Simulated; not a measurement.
System: GdSe, space group Fm-3m.

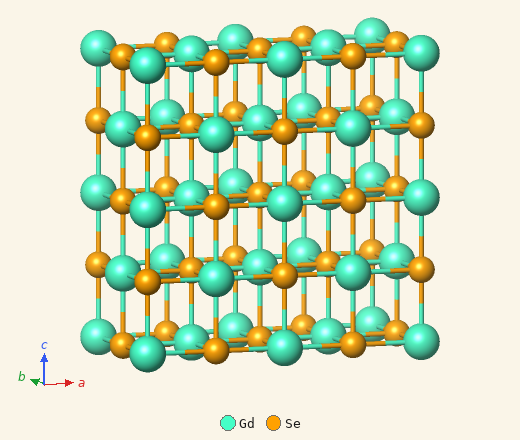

The structure (gadolinium teal, selenium orange). 2×1×2 conventional cells are drawn. Some periodic images of atoms are drawn too.

```xyz
4
Lattice="0.0000 2.8855 2.8855 5.7710 0.0000 5.7710 5.7710 2.8855 2.8855" Properties=species:S:1:pos:R:3 pbc="T T T"
Gd    0.0000    0.0000    0.0000
Gd    2.8855    0.0000    2.8855
Se    2.8855    2.8855    2.8855
Se    5.7710    2.8855    5.7710
```

Method: PBEsol with U = 3.6 eV on Gd f; plane-wave spin-polarised DFT, collinear, default PAW files, self-consistent single point. Settings: cutoff 420 eV, 10×5×10 k-mesh, Fermi-Dirac occupations, smearing width 0.02 eV, search for lower states off, initial order antiferro q=(0,1/2,1/2) +-, supercell matrix ([1, 0, 0], [0, 2, 0], [0, 1, 1]), starting moments 7 -7 0 0 μB. Functional: PBEsol with U = 3.6 eV on Gd f. The cell is a database entry; whether it is the phase that this substance takes at low temperature was not checked, so the results belong to this structure alone. The program's own search for lower states was off in the run that this rests on. The 4f shell is half filled, so it carries no orbital moment to first order.

**Question.** What does the calculation give for the site moment?

By Hund's rule a half-filled 4f shell holds seven parallel spins, so Gd carries about 7 μB. Opposed moments of equal size cancel, so the cell has no net moment. Symmetry leaves 2 kinds of site among the 4 atoms, and equivalent atoms carry values of equal size. Of the site moment by atom, the largest in size is 7.02 μB, on Gd1.

Site moment by atom:

| atom | site moment (μB) |
| --- | --- |
| Gd1 | 7.02 |
| Gd2 | -7.02 |
| Se3 | 0.01 |
| Se4 | -0.01 |

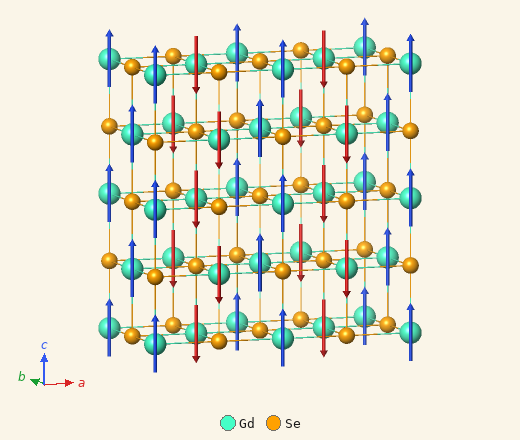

Site moment as arrows, the longest 7.02 μB. Up and down stand for the sign. Arrows give size and sign along the axis of quantisation, drawn up and down the page. The two directions have two colours. 2×1×2 conventional cells are drawn.

Run time: 36 s on 2 threads of Arm Neoverse N1, shared host (SCF, PBEsol+U, spin-polarised, GdSe, 4 atoms, k-mesh 10×5×10, cutoff 420 eV).

[Logs and program files are shortened in this print: banners, set-up blocks, solver, clock and traceback lines can be left out without a mark of their own.]

[Logs are printed without paths, hosts, clocks, repeated set-up lines and the standing remarks that a program may print on its own settings, such as how far it seeks lower states.]

[Hosts, paths, dates, database ids (printed as entryN), source tags and the programs' standing remarks are cut or masked in the printed files.]

[Where a cell is said to come from a database of computed structures, the database is the Materials Project.]
